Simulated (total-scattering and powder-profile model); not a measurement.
# Thermal motion in the pair distribution function of KAgF₃

KAgF₃ (space group Cmmm, No. 65), a = 6.186 Å, b = 6.270 Å and c = 4.150 Å. G(r) was computed for X-rays from the same positions with three strengths of thermal motion, and cut at Q = 24 Å⁻¹.

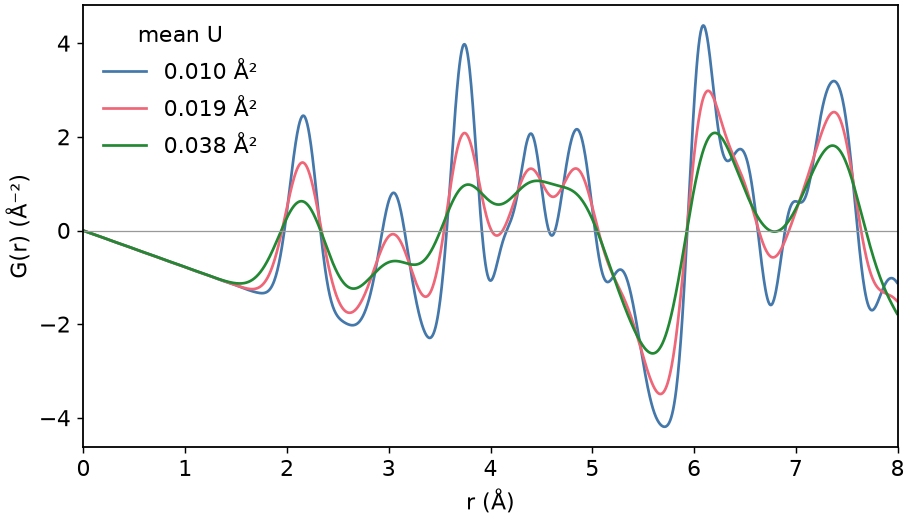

The highest peak shown, at 6.09 Å, sinks from 4.4 to 2.1 Å⁻² as the mean square displacement of the atoms (along one direction) goes from 0.010 to 0.038 Å². A pair's distance spreads by the displacements of both atoms, so its peak has the variance Uᵢ + Uⱼ; the number of pairs, and with it the area, stays. The model lets near neighbours move partly together, which keeps the first peaks sharper than the far ones.
